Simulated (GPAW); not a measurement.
# Angle-resolved view of the (111) face of fcc Pt (6-atom slab), part 2 of 4

Aim: the bands that angle-resolved photoemission would see on the (111) face of fcc Pt (6-atom slab), and the vacuum level. Spin–orbit coupling is left out of the bands unless a step names it.

From the literature, measured:
- Work function, clean Pt(111): 5.77 eV (clean metal surface, literature; Literature value cited from prior work). Quoted in “Low-Energy Electron Reflectivity of Graphene on Copper and other Substrates”, 2013, arxiv:1303.2904.
- Core-level shift, Pt 4f7/2 surface component, magnitude of shift to lower binding energy relative to bulk: 0.41 eV (synchrotron XPS, 125 eV photons; clean Pt(111) single crystal, sharp 1x1 LEED). “Site-dependent charge transfer at the Pt(111)-ZnPc interface and the effect of iodine”, 2014, arxiv:1404.7832.
- Core-level shift, Pt 4f7/2 surface component relative to bulk, surface at lower binding energy (clean surface): 0.35 eV (XPS, 200 eV photons; sputtered, oxygen-treated and annealed single crystal; C 1s shows some adsorbed carbon, so the surface may not be perfectly clean). “Upgrade of the SPECIES beamline at the MAX IV Laboratory”, 2021, pmc:7941297.

GPAW 26.7.0; DFT, PBEsol, PAW datasets of GPAW, plane waves, scalar-relativistic.

So far: Set-up; The crystal that the slab is cut from.

## 3. Relaxing the atoms

System of this step: Pt. The cell holds 6 atoms: 6 Pt. Its edges and angles: a = 2.773 Å, b = 2.773 Å, c = 27.321 Å, α = 90.0°, β = 90.0°, γ = 60.0°. It derives from Pt. How the cell was made: stoichiometric; both faces alike. Regions: L1, 1 atom (1 Pt); L2, 1 atom (1 Pt); L3, 1 atom (1 Pt); mid, 1 atom (1 Pt); rest, 2 atoms (2 Pt). Vacuum lies along c.

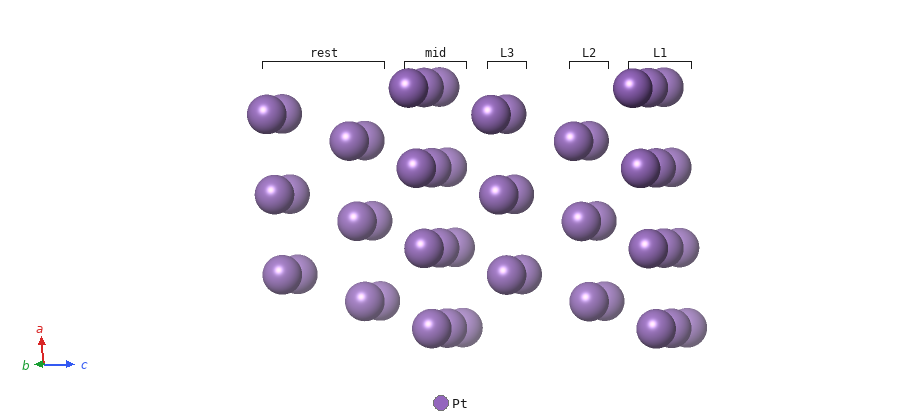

The cell of this step (platinum purple). 3×2×1 cells are drawn. Some periodic images of atoms are drawn too.

The cut or typed positions aren't at rest, and spectra shift with geometry, so the relaxation comes first. 2 atoms are held to stand for the bulk.

The input, run.py:

```python
import json
import numpy as np
from ase import Atoms
from ase.parallel import paropen
from gpaw import GPAW, PW, FermiDirac, Mixer, MixerDif, setup_paths
from ase.constraints import FixAtoms
from ase.optimize import BFGS

setup_paths.insert(0, '.')
atoms = Atoms(['Pt', 'Pt', 'Pt', 'Pt', 'Pt', 'Pt'],
              cell=[[2.773131, 0.0, 0.0], [1.386566, 2.401602, 0.0], [0.0, 0.0, 27.321261]],
              scaled_positions=[[0.0, 0.0, 0.707188], [0.333333, 0.333333, 0.624313], [0.666667, 0.666667, 0.541438], [0.0, 0.0, 0.458562], [0.333333, 0.333333, 0.375687], [0.666667, 0.666667, 0.292812]],
              pbc=(True, True, True))
params = dict(mode=PW(420),
              xc='PBEsol',
              kpts={'size': (12, 12, 1), 'gamma': True},
              occupations=FermiDirac(0.05),
              nbands=-8,
              maxiter=200,
              txt='gs.txt',
              mixer=Mixer(0.05, 8, 80))
atoms.set_constraint(FixAtoms([2, 3]))
atoms.calc = calc = GPAW(**params)
opt = BFGS(atoms, trajectory='relax.traj', logfile='relax.log')
done = opt.run(fmax=0.03, steps=45)
atoms.get_potential_energy()
ef = calc.get_fermi_level()
nk, ns = len(calc.get_ibz_k_points()), calc.get_number_of_spins()
out = dict(free=atoms.get_potential_energy(force_consistent=True), ef=ef, nel=calc.get_number_of_electrons(), cell=atoms.cell[:], frac=atoms.get_scaled_positions(wrap=False),
           eig=[[calc.get_eigenvalues(k, s) for k in range(nk)] for s in range(ns)], forces=atoms.get_forces(apply_constraint=False), done=bool(done))
out['v'] = calc.get_electrostatic_potential().mean(axis=(0, 1))
with paropen('out.json', 'w') as f:
    json.dump(out, f, default=lambda a: a.tolist())
```

Launch:

```sh
gpaw-setup -f PBEsol Pt > setup.log
OMP_NUM_THREADS=1 mpirun -n 8 gpaw python run.py > run.log
```

Numbers of over 12 decimals in the logs are rounded to 6 here.

Output:

```text
__  _  _
 | _ |_)|_||  |
 |__||  | ||/\| - 26.7.0

units:  Angstrom and eV
cores:  8
OpenMP: True

Versions:

Paths:

Git-hashes:

OMP_NUM_THREADS: 1

Environment variables:
  GPAW_CPUPY:          False
  GPAW_DEBUG:          False
  GPAW_MPI_BACKEND:    cgpaw
  GPAW_MPI_OPTIONS:    None
  GPAW_NO_C_EXTENSION: False
  GPAW_NO_GPU_MPI:     False
  GPAW_TRACE:          False
  GPAW_USE_GPUS:       False

Input parameters:
  mode=PW(ecut=420.0),
  kpts=MonkhorstPack(size=(12, 12, 1), gamma=True),
  maxiter=200,
  mixer=Pulay(name='pulay', nmaxold=8, beta=0.05, weight=80, sigma=0.015, g_ss=None),
  nbands=-8,
  occupations=Occupations(name='fermi-dirac', width=0.05, fixmagmom=False),
  xc=XC(name='PBEsol')

Diagonalizing LCAO Hamiltonian
Converting LCAO to pw mode

       Pt

           Pt

               Pt

       Pt

           Pt

               Pt

Atoms  # Å, Bohr magnetons
|   | symbol |        x |        y |         z |    initial magnetic moments |
|---|--------|----------|----------|-----------|-----------------------------|
| 0 |     Pt | 0.000000 | 0.000000 | 19.321268 | ( 0.0000,  0.0000,  0.0000) |
| 1 |     Pt | 1.386564 | 0.800533 | 17.057018 | ( 0.0000,  0.0000,  0.0000) |
| 2 |     Pt | 2.773133 | 1.601069 | 14.792769 | ( 0.0000,  0.0000,  0.0000) |
| 3 |     Pt | 0.000000 | 0.000000 | 12.528492 | ( 0.0000,  0.0000,  0.0000) |
| 4 |     Pt | 1.386564 | 0.800533 | 10.264243 | ( 0.0000,  0.0000,  0.0000) |
| 5 |     Pt | 2.773133 | 1.601069 |  7.999993 | ( 0.0000,  0.0000,  0.0000) |

Unit cell  # Å
| periodic |        x |        y |         z |   lengths |    angles |
|----------|----------|----------|-----------|-----------|-----------|
|      yes | 2.773131 | 0.000000 |  0.000000 |  2.773131 | 90.000000 |
|      yes | 1.386566 | 2.401602 |  0.000000 |  2.773131 | 90.000000 |
|      yes | 0.000000 | 0.000000 | 27.321261 | 27.321261 | 59.999992 |

Number of symmetries: 1
Symmetry operations  # r_c * U_cc + t_c -> r_c
|   | kind |            matrix            |
|---|------|------------------------------|
| 0 |  E   |  1, 0, 0,  0, 1, 0,  0, 0, 1 |

BZ-sampling:
  Number of BZ points: 144
  Number of IBZ points: 74

  Monkhorst-Pack size: [12, 12, 1]
  Monkhorst-Pack shift: [0.041667, 0.041667, 0.0]

K-points  # in reciprocal-cell coordinates
|     |                                coordinates |     weight |
|-----|--------------------------------------------|------------|
|   0 | ( -0.00000000,  -0.00000000,   0.00000000) | 0.00694444 |
|   1 | ( -0.00000000,   0.08333333,   0.00000000) | 0.01388889 |
|   2 | ( -0.00000000,   0.16666667,   0.00000000) | 0.01388889 |
|   3 | ( -0.00000000,   0.25000000,   0.00000000) | 0.01388889 |
|   4 | ( -0.00000000,   0.33333333,   0.00000000) | 0.01388889 |
|   5 | ( -0.00000000,   0.41666667,   0.00000000) | 0.01388889 |
|   6 | ( -0.00000000,   0.50000000,   0.00000000) | 0.00694444 |
|   7 | (  0.08333333,  -0.41666667,   0.00000000) | 0.01388889 |
|   8 | (  0.08333333,  -0.33333333,   0.00000000) | 0.01388889 |
|   9 | (  0.08333333,  -0.25000000,   0.00000000) | 0.01388889 |
| ... |                                            |            |
|  73 | (  0.50000000,   0.50000000,   0.00000000) | 0.00694444 |

Plane wave coefficients: 3607
Cutoff: 420.0 eV

Spin-components: 1 (collinear spins)
Bands:           56
Projectors:      36
Spin-degeneracy: 2
Datatype:        complex128

  Storage: CPU
  Wave functions: 239_158_528 bytes (29_894_816 per core)
  Projectors: 89_684_448 bytes (11_210_556 per core)

Parallelization:
  kpt:    8
  domain: 1
  band:   1

Density:
  Valence electrons: 96.0
  Components: 1
  Grid points: [ 14  14 135]
  Charge: 0.0  # |e|

Potential:
  Grid points: [ 14  14 135]

species:
  Pt:
    name:    Platinum
    Z:       78.0
    valence: 16
    core:    62
    charge:  0.0  # [|e|]
    compensation charges:
      type: gauss
      rc: 0.41  # [Å]
      lmax: 2
    cutoffs:
      filter: 2.26  # [Å]
      core: 2.26  # [Å]
    projectors
    | kind |    occ | energy [eV] | rcut [Å] |
    |------|--------|-------------|----------|
    |   6s |  1.000 |      -5.666 |    1.307 |
    |   5p |  6.000 |     -56.073 |    1.371 |
    |   6p |  0.000 |      -0.783 |    1.371 |
    |   5d |  9.000 |      -6.179 |    1.307 |
    |    s |        |      21.545 |    1.307 |
    |    d |        |      21.032 |    1.307 |

    Using partial waves for Pt as LCAO basis

Reference energy: -3001413.546007  # eV

eigensolver:
  PPCG
  Converge bands: occupied
  niter=2

density mixing:
  Pulay-Mixer
  Linear mixing parameters: 0.05
  Old densities: 8
  Fourier metric: weight=80, sigma=0.015

occupation numbers:
  Fermi-Dirac:
    width: 0.0500  # eV

poisson solver:
  ecut: 3360.0  # eV

xc functional:
  name: PBEsol with 2 nearest neighbor stencil

Initialization done in: 7.784 s

convergence criteria:
- Maximum [total energy] change in last 3 cyles: 0.0005 eV / valence electron
- Maximum integral of absolute [dens]ity change: 0.0001 electrons / valence electron
- Maximum integral of absolute [eigenst]ate change: 4e-08 eV^2 / valence electron
maximum number of iterations: 200

SCF iterations
|iter     |     time |      energy | eigst |  dens |
|---------|----------|-------------|-------|-------|
|iter:   1|       0s |  -45.157635 | +0.25 |       |
|iter:   2|       7s |  -45.050106 | -1.42 | -1.15 |
|iter:   3|      13s |  -44.289333 | -2.06 | -1.19 |
|iter:   4|      20s |  -43.477476 | -1.36 | -1.23 |
|iter:   5|      26s |  -42.377513 | -2.37 | -1.33 |
|iter:   6|      33s |  -42.256700 | -2.23 | -1.72 |
|iter:   7|      39s |  -42.271761 | -3.97 | -1.90 |
|iter:   8|      45s |  -42.231000c| -3.56 | -1.86 |
|iter:   9|      51s |  -42.189292 | -3.45 | -1.97 |
|iter:  10|      58s |  -42.170868 | -3.48 | -2.17 |
|iter:  11|      64s |  -42.166485c| -3.90 | -2.37 |
|iter:  12|      71s |  -42.163212c| -3.60 | -2.50 |
|iter:  13|      77s |  -42.163303c| -4.16 | -2.91 |
|iter:  14|      84s |  -42.163482c| -4.96 | -3.12 |
|iter:  15|      91s |  -42.163643c| -5.29 | -3.19 |
|iter:  16|      98s |  -42.163989c| -5.06 | -3.24 |
|iter:  17|     105s |  -42.164199c| -5.19 | -3.40 |
|iter:  18|     111s |  -42.164309c| -5.51 | -3.59 |
|iter:  19|     117s |  -42.164360c| -5.95 | -3.78 |
|iter:  20|     124s |  -42.164403c| -6.10 | -3.90 |
|iter:  21|     130s |  -42.164461c| -5.94 | -4.03c|
|iter:  22|     136s |  -42.164464c| -6.51 | -4.21c|
|iter:  23|     143s |  -42.164470c| -6.81 | -4.42c|
|iter:  24|     148s |  -42.164475c| -6.86 | -4.56c|
|iter:  25|     154s |  -42.164475c| -7.35 | -4.77c|
[...]
|---------|----------|-------------|-------|-------|
|iter:   1|     234s |  -42.276581 | -2.87 |       |
|iter:   2|     240s |  -42.800983 | -2.07 | -1.94 |
|iter:   3|     246s |  -42.174672 | -2.43 | -1.58 |
|iter:   4|     252s |  -42.171460 | -4.24 | -2.46 |
[...]
|iter:  12|     300s |  -42.167197c| -6.83 | -4.16c|
|iter:  13|     303s |  -42.167197c| -7.67c| -4.75c|

Converged in 13 steps
SCF loop duration: 75.089 s (5.776 s/step)
Energy contributions relative to reference atoms: (reference = -3001413.546007)

Energy contributions:
  Kinetic:         -62.696890
  Coulomb:          49.130264
  Zero:             -3.390393
  External:          0.000000
  Xc:              -25.165398
  Entropy:          -0.089561
  Spinorbit:         0.000000
  ----------------------------
  Free energy:     -42.211978
  Extrapolated:    -42.167197

dipole moment: (-18.963425, -0.002297, 0.002367)  # |e|*Ang

Fermi level: 2.967
Eigenvalues  # (at kpt = [-0.000, -0.000, 0.000])
| band index |      eig [eV] | occ [0-2] |
|------------|---------------|-----------|
[...]
|        ... |               |           |
[...]
No gap
No difference between direct/indirect transitions

Forces  # eV/Ang
|        x |        y |        z |
|----------|----------|----------|
| -0.00000 | -0.00000 | -0.01414 |  # Pt   0
|  0.00000 | -0.00001 | -0.05999 |  # Pt   1
| -0.00001 | -0.00001 | -0.04840 |  # Pt   2
|  0.00000 |  0.00000 |  0.04849 |  # Pt   3
[...]
Force computation time: 0.725  # s

[...]
Pt

               Pt

Atoms  # Å, Bohr magnetons
|   | symbol |         x |         y |         z |    initial magnetic moments |
|---|--------|-----------|-----------|-----------|-----------------------------|
[...]
| 4 |     Pt |  1.386565 |  0.800534 | 10.277527 | ( 0.0000,  0.0000,  0.0000) |
| 5 |     Pt |  2.773132 |  1.601069 |  7.996970 | ( 0.0000,  0.0000,  0.0000) |

Unit cell  # Å
| periodic |        x |        y |         z |   lengths |    angles |
|----------|----------|----------|-----------|-----------|-----------|
|      yes | 2.773131 | 0.000000 |  0.000000 |  2.773131 | 90.000000 |
|      yes | 1.386566 | 2.401602 |  0.000000 |  2.773131 | 90.000000 |
|      yes | 0.000000 | 0.000000 | 27.321261 | 27.321261 | 59.999992 |

Initialization done in: 1.173 s

convergence criteria:
- Maximum [total energy] change in last 3 cyles: 0.0005 eV / valence electron
- Maximum integral of absolute [dens]ity change: 0.0001 electrons / valence electron
- Maximum integral of absolute [eigenst]ate change: 4e-08 eV^2 / valence electron
maximum number of iterations: 200

SCF iterations
|iter     |     time |      energy | eigst |  dens |
|---------|----------|-------------|-------|-------|
|iter:   1|     312s |  -42.221132 | -3.24 |       |
|iter:   2|     318s |  -42.472863 | -2.40 | -2.11 |
|iter:   3|     324s |  -42.199940 | -2.74 | -1.71 |
|iter:   4|     330s |  -42.168317 | -4.24 | -2.11 |
[...]
|iter:   7|     348s |  -42.167546c| -5.73 | -3.41 |
|iter:   8|     354s |  -42.167521c| -5.42 | -3.56 |
|iter:   9|     361s |  -42.167495c| -6.52 | -3.85 |
|iter:  10|     368s |  -42.167528c| -7.13 | -4.03c|
|iter:  11|     372s |  -42.167512c| -7.53c| -4.29c|

Converged in 11 steps
SCF loop duration: 66.782 s (6.071 s/step)
Energy contributions relative to reference atoms: (reference = -3001413.546007)

Energy contributions:
  Kinetic:         -62.723594
  Coulomb:          49.152345
  Zero:             -3.390173
  External:          0.000000
  Xc:              -25.161382
  Entropy:          -0.089418
  Spinorbit:         0.000000
  ----------------------------
  Free energy:     -42.212221
  Extrapolated:    -42.167512

dipole moment: (-18.963753, -0.002817, 0.003135)  # |e|*Ang

Fermi level: 2.965
Eigenvalues  # (at kpt = [-0.000, -0.000, 0.000])
| band index |      eig [eV] | occ [0-2] |
|------------|---------------|-----------|
[...]
|        ... |               |           |
[...]
No gap
No difference between direct/indirect transitions

Forces  # eV/Ang
|        x |        y |        z |
|----------|----------|----------|
[...]
|  0.00000 |  0.00001 | -0.01681 |  # Pt   4
| -0.00001 |  0.00000 |  0.04297 |  # Pt   5

Force computation time: 0.710  # s

       Pt

           Pt

               Pt

       Pt

           Pt

               Pt

Atoms  # Å, Bohr magnetons
|   | symbol |         x |         y |         z |    initial magnetic moments |
|---|--------|-----------|-----------|-----------|-----------------------------|
| 0 |     Pt | -0.000000 | -0.000000 | 19.323703 | ( 0.0000,  0.0000,  0.0000) |
| 1 |     Pt |  1.386565 |  0.800533 | 17.044649 | ( 0.0000,  0.0000,  0.0000) |
| 2 |     Pt |  2.773133 |  1.601069 | 14.792769 | ( 0.0000,  0.0000,  0.0000) |
| 3 |     Pt |  0.000000 |  0.000000 | 12.528492 | ( 0.0000,  0.0000,  0.0000) |
| 4 |     Pt |  1.386565 |  0.800534 | 10.276618 | ( 0.0000,  0.0000,  0.0000) |
| 5 |     Pt |  2.773132 |  1.601069 |  7.997561 | ( 0.0000,  0.0000,  0.0000) |

Unit cell  # Å
| periodic |        x |        y |         z |   lengths |    angles |
|----------|----------|----------|-----------|-----------|-----------|
|      yes | 2.773131 | 0.000000 |  0.000000 |  2.773131 | 90.000000 |
|      yes | 1.386566 | 2.401602 |  0.000000 |  2.773131 | 90.000000 |
|      yes | 0.000000 | 0.000000 | 27.321261 | 27.321261 | 59.999992 |

Initialization done in: 1.263 s

convergence criteria:
- Maximum [total energy] change in last 3 cyles: 0.0005 eV / valence electron
- Maximum integral of absolute [dens]ity change: 0.0001 electrons / valence electron
- Maximum integral of absolute [eigenst]ate change: 4e-08 eV^2 / valence electron
maximum number of iterations: 200

SCF iterations
|iter     |     time |      energy | eigst |  dens |
|---------|----------|-------------|-------|-------|
|iter:   1|     380s |  -42.168734c| -4.51 |       |
|iter:   2|     387s |  -42.197984c| -3.78 | -2.80 |
|iter:   3|     393s |  -42.178671c| -4.08 | -2.18 |
|iter:   4|     399s |  -42.167563c| -4.53 | -2.39 |
|iter:   5|     406s |  -42.167528c| -6.39 | -3.77 |
|iter:   6|     413s |  -42.167526c| -6.86 | -3.91 |
|iter:   7|     418s |  -42.167530c| -6.15 | -4.03c|
|iter:   8|     424s |  -42.167512c| -7.68c| -4.27c|

Converged in 8 steps
SCF loop duration: 50.380 s (6.297 s/step)
Energy contributions relative to reference atoms: (reference = -3001413.546007)

Energy contributions:
  Kinetic:         -62.636968
  Coulomb:          49.080872
  Zero:             -3.390212
  External:          0.000000
  Xc:              -25.176468
  Entropy:          -0.089471
  Spinorbit:         0.000000
  ----------------------------
  Free energy:     -42.212247
  Extrapolated:    -42.167512

dipole moment: (-18.965025, -0.002982, -0.007280)  # |e|*Ang

Fermi level: 2.971
Eigenvalues  # (at kpt = [-0.000, -0.000, 0.000])
| band index |      eig [eV] | occ [0-2] |
|------------|---------------|-----------|
[...]
|        ... |               |           |
[...]
|         48 |         2.227 |     2.000 |
|         49 |         2.765 |     1.968 |
|         50 |         2.765 |     1.968 |
|         51 |         2.972 |     0.987 |
|         52 |         3.000 |     0.723 |
|         53 |         3.000 |     0.723 |
|         54 |         3.422 |     0.000 |
|         55 |         8.545 |     0.000 |

No gap
No difference between direct/indirect transitions

Forces  # eV/Ang
|        x |        y |        z |
|----------|----------|----------|
| -0.00000 | -0.00000 | -0.02596 |  # Pt   0
|  0.00000 | -0.00001 | -0.02244 |  # Pt   1
| -0.00001 | -0.00001 | -0.07588 |  # Pt   2
|  0.00000 |  0.00001 |  0.07561 |  # Pt   3
|  0.00000 |  0.00001 |  0.02127 |  # Pt   4
| -0.00001 |  0.00000 |  0.02509 |  # Pt   5

Force computation time: 0.633  # s
```

The job ended after 7.4 min (8 MPI ranks of Intel Xeon Platinum 8259CL at 2.50GHz (Skylake/Cascade Lake), shared host; 59 min of CPU time).

Step by step:

```
step  energy less that of the first step (eV)  largest force (eV/Å)
   1                                   0.0000                0.2029
   2                                  -0.0012                0.1408
   3                                  -0.0027                0.0600
   4                                  -0.0030                0.0430
   5                                  -0.0030                0.0260
```

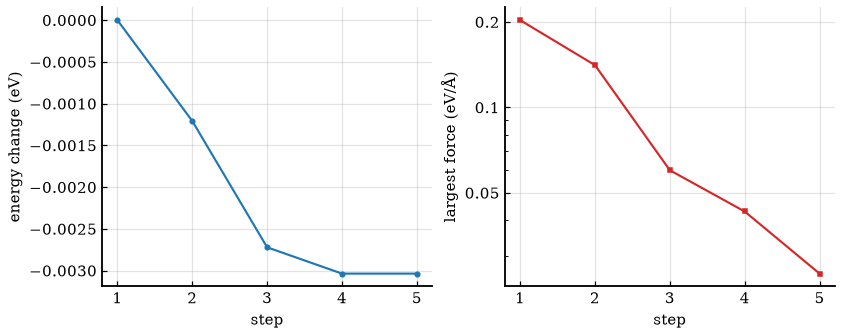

Energy and largest force along the relaxation.

The atoms that moved most (Å):

```
atom     dx     dy      dz  length
 Pt5  0.000  0.000   0.012   0.012
 Pt2  0.000  0.000  -0.012   0.012
```

Final coordinates:

```xyz
6
Lattice="2.7731 0.0000 0.0000 1.3866 2.4016 0.0000 0.0000 0.0000 27.3213" Properties=species:S:1:pos:R:3
Pt    0.0000    0.0000   19.3237
Pt    1.3866    0.8005   17.0446
Pt    2.7731    1.6011   14.7928
Pt    0.0000    0.0000   12.5285
Pt    1.3866    0.8005   10.2766
Pt    2.7731    1.6011    7.9976
```

Numbers from this step:

```
free energy               : -42.21 eV
Fermi energy              : 2.971 eV
work function, upper face : 5.823 eV
work function, lower face : 5.823 eV
```

The relaxation ends 0.5 meV an atom lower, with a reported largest force of 0.026 eV/Å.

(Continued in part 3 of 4.)

[Logs are printed without paths, hosts, clocks, repeated set-up lines and the standing remarks that a program may print on its own settings, such as how far it seeks lower states.]

[Hosts, paths, dates, database ids (printed as entryN), source tags and the programs' standing remarks are cut or masked in the printed files.]

[Maps of the electrostatic potential energy from the unnamed code leave out the sawtooth potential of an applied field or a dipole correction, so their vacuum need not be flat; work functions include it.]
